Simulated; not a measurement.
# GaP: a line through a two-coordinate scan, part 2 of 2

One line of a two-coordinate grid on GaP (P6_3mc, No. 186; 4 atoms in the cell): equal normal strain along x, y and z is varied, at amplitude of mode 4 (77 cm⁻¹) = −0.114 Å.

DFT PBE, scalar-relativistic, plane waves, PAW.

### Step 7. The run at (−0.114 Å, 0.00 %)

Input file input.yaml:

```yaml
crystal:
  lattice:
    - [3.8814911291, 0.0, 0.0]
    - [-1.9407455645, 3.3614699223, 0.0]
    - [0.0, 0.0, 6.3942652831]
  atoms:
    - { symbol: Ga, position: [0.6372965107, 0.3333333333, 0.4999502686] }
    - { symbol: Ga, position: [0.3627034893, 0.6666666667, 0.9999502686] }
    - { symbol: P, position: [0.6929482174, 0.3333333333, 0.8740497314] }
    - { symbol: P, position: [0.3070517826, 0.6666666667, 0.3740497314] }
basis:
  ecutwfc: 420
kpoints:
  mp_grid: { grid: [9, 9, 4] }
hamiltonian:
  xc: pbe
  pseudopotentials: { kind: paw, paw: { folder: soft_1 } }
scf:
  occupations: { method: gaussian, width: 0.05 }
output:
  forces: true
  stress: true
  eigenvalues: true
```

Started as:

```console
dft run input.yaml --threads 1 --pin off --max-ram 2048MiB --backend cpu --events-out ev --progress --plain --runs-dir out
```

Standard output, cut to the lines that bear on the results:

```text
Warning: RAYON_NUM_THREADS=1 ignored (pool sized by the plan → 1); use --threads N
[...]
Pseudopotentials: kind: paw
Pseudopotential: Ga, paw, valence charge 13, recommended cutoff 420 eV (normal), <dir>
Pseudopotential: P, paw, valence charge 5, recommended cutoff 420 eV (normal), <dir>
Functional definition: PBE
[...]
Crystal: 4 atoms, lattice volume = 83.429 Å³
Basis set: ecut = 420 eV, 1665 PW (Γ), exchange–correlation on 54×54×90 points (8 copies of the dense FFT grid, shifted against one another)
Bands: 22, of which v1, the nominal top of the filled ones, is band 18 counted from 1 (17 counted from 0)
Symmetry: 2 space group operations
Space group: P21 (ITA 4), of the structure as read, at distance tolerance 4.4e-5 Å
k-points: 123 of 324 (time reversal used)
[...]
SCF iter   1: F=—  HF=-9079.353500 eV  |F-HF|=—  |Δ(HF+E_count)|=         —  Δρ=4.54e-2  dr2=1.38e0  ethr=3.10e-3  ⟨swp⟩=6.9  Hψ=14402  notcnv=0
[...]
SCF iter   8: F=-9079.064632 eV  HF=-9079.064632 eV  |F-HF|=6.85e-8  |Δ(HF+E_count)|=   4.70e-6  Δρ=5.80e-6  dr2=3.23e-8  ethr=2.78e-10  ⟨swp⟩=6.1  Hψ=14843  notcnv=0
[...]
SCF converged after 8 iterations
Free energy (F): -9079.064632 eV
[...]
E sigma→0 (E₀):  -9079.064632 eV
Fermi energy:    7.482086 eV
[...]
--- Forces (eV/Å), atoms counted from 1 ---
  atom   1  Ga     0.17642617    -0.01079876     0.04490371
  atom   2  Ga    -0.17642617     0.01079876     0.04490371
  atom   3  P     -0.07375435    -0.00155030    -0.04491280
  atom   4  P      0.07375435     0.00155030    -0.04491280
[...]
--- Stress (GPa, compression-positive) ---
       -0.077469       0.262648       0.000000
        0.262648       0.095163       0.000000
        0.000000       0.000000      -0.311015
  P = ⅓ Tr σ = -0.0978 GPa (-0.978 kbar)
--- Band table (eV; the first three rows and the last of 123) ---
[... band rows left out ...]
[...]
```

Wall time 22 s (1 thread of Intel Xeon Platinum 8259CL at 2.50GHz (Skylake/Cascade Lake), shared host); peak memory 0.49 GiB.

On the map this point reads 27 meV.

### Step 8. Grid point (−0.114 Å, 0.83 %)

input.yaml, as its differences from that of step 7:

```diff
@@ -2,5 +2,5 @@
   lattice:
-    - [3.8814911291, 0.0, 0.0]
-    - [-1.9407455645, 3.3614699223, 0.0]
-    - [0.0, 0.0, 6.3942652831]
+    - [3.9137075054, 0.0, 0.0]
+    - [-1.9568537527, 3.3893701227, 0.0]
+    - [0.0, 0.0, 6.4473376849]
   atoms:
```

Started as:

```console
dft run input.yaml --threads 1 --pin off --max-ram 2048MiB --backend cpu --events-out ev --progress --plain --runs-dir out
```

Standard output, cut to the lines that bear on the results:

```text
[...]
SCF converged after 8 iterations
Free energy (F): -9079.051415 eV
[...]
E sigma→0 (E₀):  -9079.051415 eV
Fermi energy:    7.147492 eV
[...]
--- Forces (eV/Å), atoms counted from 1 ---
  atom   1  Ga     0.17557476    -0.01059689     0.03315751
  atom   2  Ga    -0.17557476     0.01059689     0.03315751
  atom   3  P     -0.08805971    -0.00162909    -0.03316662
  atom   4  P      0.08805971     0.00162909    -0.03316662
[...]
--- Stress (GPa, compression-positive) ---
       -1.871976       0.294232       0.000000
        0.294232      -1.699482       0.000000
        0.000000       0.000000      -2.072219
  P = ⅓ Tr σ = -1.8812 GPa (-18.812 kbar)
--- Band table (eV; the first three rows and the last of 123) ---
  k-point 0: bands = ["-8.1167", "-8.0573", "-8.0506", "-8.0500", "-8.0402", "-8.0329", "-7.9829", "-7.9756", "-7.9669", "-7.9598", "-5.6939", "-3.8234", "0.0847", "5.3348", "5.3592", "6.3582", "6.3782", "6.5490", "7.7460", "7.8654", "10.0216", "10.3513"]
[...]
```

Wall time 24 s (1 thread of Intel Xeon Platinum 8259CL at 2.50GHz (Skylake/Cascade Lake), shared host); peak memory 0.5 GiB.

Energy on the map's scale: 40 meV.

### Step 9. Grid point (−0.114 Å, 1.67 %)

input.yaml, as its differences from that of step 8:

```diff
@@ -2,5 +2,5 @@
   lattice:
-    - [3.9137075054, 0.0, 0.0]
-    - [-1.9568537527, 3.3893701227, 0.0]
-    - [0.0, 0.0, 6.4473376849]
+    - [3.9463120309, 0.0, 0.0]
+    - [-1.9731560154, 3.41760647, 0.0]
+    - [0.0, 0.0, 6.5010495133]
   atoms:
```

Started as:

```console
dft run input.yaml --threads 1 --pin off --max-ram 2048MiB --backend cpu --events-out ev --progress --plain --runs-dir out
```

Standard output, cut to the lines that bear on the results:

```text
Warning: RAYON_NUM_THREADS=1 ignored (pool sized by the plan → 1); use --threads N
[...]
[... 4 set-up lines as earlier in the session ...]
[...]
Crystal: 4 atoms, lattice volume = 87.679 Å³
Basis set: ecut = 420 eV, 1761 PW (Γ), exchange–correlation on 54×54×90 points (8 copies of the dense FFT grid, shifted against one another)
Bands: 22, of which v1, the nominal top of the filled ones, is band 18 counted from 1 (17 counted from 0)
[... 2 set-up lines as earlier in the session ...]
k-points: 123 of 324 (time reversal used)
[...]
SCF iter   1: F=—  HF=-9079.279200 eV  |F-HF|=—  |Δ(HF+E_count)|=         —  Δρ=4.35e-2  dr2=1.32e0  ethr=3.10e-3  ⟨swp⟩=6.8  Hψ=14304  notcnv=0
[...]
SCF iter   8: F=-9079.015155 eV  HF=-9079.015155 eV  |F-HF|=7.42e-8  |Δ(HF+E_count)|=   4.79e-6  Δρ=5.99e-6  dr2=3.12e-8  ethr=2.78e-10  ⟨swp⟩=6.1  Hψ=15973  notcnv=0
[...]
SCF converged after 8 iterations
Free energy (F): -9079.015155 eV
[...]
E sigma→0 (E₀):  -9079.015155 eV
Fermi energy:    6.812951 eV
[...]
--- Forces (eV/Å), atoms counted from 1 ---
  atom   1  Ga     0.17422555    -0.01040364     0.02219091
  atom   2  Ga    -0.17422555     0.01040364     0.02219091
  atom   3  P     -0.10124073    -0.00170607    -0.02220004
  atom   4  P      0.10124073     0.00170607    -0.02220004
[...]
--- Stress (GPa, compression-positive) ---
       -3.473626       0.322247       0.000000
        0.322247      -3.302045       0.000000
        0.000000       0.000000      -3.641850
  P = ⅓ Tr σ = -3.4725 GPa (-34.725 kbar)
--- Band table (eV; the first three rows and the last of 123) ---
[... band rows left out ...]
[...]
```

Run time: 22 s. Hardware: 1 thread of Intel Xeon Platinum 8259CL at 2.50GHz (Skylake/Cascade Lake), shared host; peak memory 0.5 GiB.

Energy on the map's scale: 77 meV.

### Step 10. Point (−0.114 Å, 2.50 %)

input.yaml, as its differences from that of step 9:

```diff
@@ -2,5 +2,5 @@
   lattice:
-    - [3.9463120309, 0.0, 0.0]
-    - [-1.9731560154, 3.41760647, 0.0]
-    - [0.0, 0.0, 6.5010495133]
+    - [3.9785284073, 0.0, 0.0]
+    - [-1.9892642036, 3.4455066704, 0.0]
+    - [0.0, 0.0, 6.5541219152]
   atoms:
@@ -23 +23,5 @@
   eigenvalues: true
+  write_density: true
+  write_potential: true
+  elf: true
+  volumetric_format: npy
```

Started as:

```console
dft run input.yaml --threads 1 --pin off --max-ram 2048MiB --backend cpu --events-out ev --progress --plain --runs-dir out
```

Standard output, cut to the lines that bear on the results:

```text
[...]
SCF converged after 8 iterations
Free energy (F): -9078.958674 eV
[...]
E sigma→0 (E₀):  -9078.958674 eV
Fermi energy:    6.435787 eV
[...]
--- Forces (eV/Å), atoms counted from 1 ---
  atom   1  Ga     0.17245756    -0.01022660     0.01221427
  atom   2  Ga    -0.17245756     0.01022660     0.01221427
  atom   3  P     -0.11306595    -0.00178143    -0.01222328
  atom   4  P      0.11306595     0.00178143    -0.01222328
[...]
--- Stress (GPa, compression-positive) ---
       -4.863051       0.346379       0.000000
        0.346379      -4.692961       0.000000
        0.000000       0.000000      -5.000954
  P = ⅓ Tr σ = -4.8523 GPa (-48.523 kbar)
--- Band table (eV; the first three rows and the last of 123) ---
  k-point 0: bands = ["-8.6201", "-8.5729", "-8.5678", "-8.5650", "-8.5583", "-8.5508", "-8.5094", "-8.5022", "-8.4952", "-8.4896", "-5.9276", "-4.2025", "-0.2339", "4.8308", "4.8556", "5.7923", "5.8077", "5.9705", "6.9011", "7.0428", "9.4659", "9.7802"]
[...]
```

It took 28 s on 1 thread of Intel Xeon Platinum 8259CL at 2.50GHz (Skylake/Cascade Lake), shared host; peak memory 0.51 GiB.

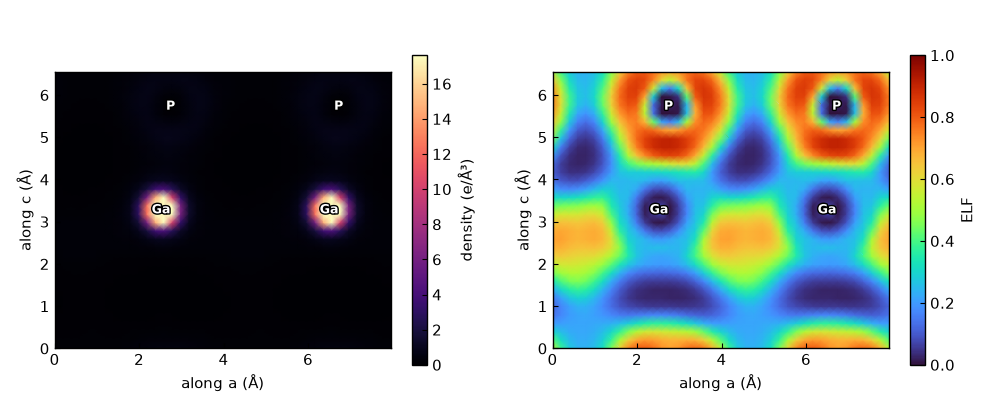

Density (left) and ELF (right) in a lattice plane of the grid's cell (edges 3.98 and 6.55 Å, at 0.333 of the third edge), which holds Ga and P. Only atoms in the plane are labelled; the density scale stops at 17.63 e/Å³. Both are smooth fields of the valence electrons: close to the nuclei they are not physical.

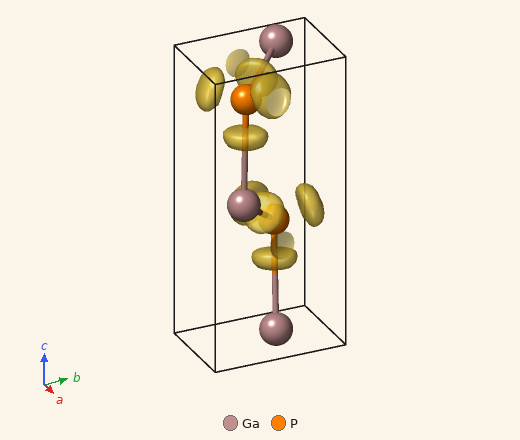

Surface of ELF = 0.85, drawn in one cell.

The highest ELF values outside the cores: 0.92 on the P–Ga line, 0.9 Å from P.

Energy on the map's scale: 133 meV.

### Step 11. The line in numbers

The summary covers parts 1 to 2.

| equal normal strain along x, y and z (%) | step | energy (meV) | slope (meV per %) | pressure (GPa) | band gap on the k-mesh (eV) | largest force on an atom (eV/Å) |
| --- | --- | --- | --- | --- | --- | --- |
| −2.50 | 3 | 145 | −100 | 6.8 | 1.40 | 0.196 |
| −1.67 | 4 | 78 | −64 | 4.2 | 1.39 | 0.191 |
| −0.83 | 5 | 39 | −29 | 1.9 | 1.32 | 0.186 |
| 0.00 | 7 | 27 | 2 | −0.1 | 1.26 | 0.182 |
| 0.83 | 8 | 40 | 30 | −1.9 | 1.20 | 0.179 |
| 1.67 | 9 | 77 | 56 | −3.5 | 1.12 | 0.176 |
| 2.50 | 10 | 133 | 80 | −4.9 | 0.93 | 0.173 |

Energies count from the relaxed high-symmetry cell. Slopes come from the forces (and the stress, where the cell changes), not from differences of energies.

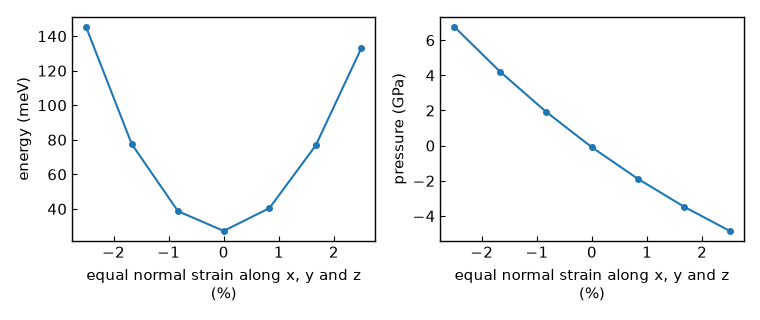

Energy and pressure along the line.

| run | outcome |
| --- | --- |
| step 6, run with xc pbesol, occupations.method fermi_dirac, occupations.width 0.001 (against step 5) | converged; the pressure goes from 1.9 to -1.1 GPa; the gap on the mesh goes from 1.32 to 1.23 eV |

Along the line the energy is lowest at 0.00 %, 27 meV from the zero. Energies and slopes round the minimum, fitted together, put the minimum at −0.041 %, with a curvature of about 36 meV per %². The highest point computed, at −2.50 %, lies 118 meV above the lowest. This is one cut through a surface in two coordinates; the map's lowest point lies off it.

These are semilocal Kohn-Sham gaps, which aren't the measured quantity. Such gaps usually fall short of the measured ones.
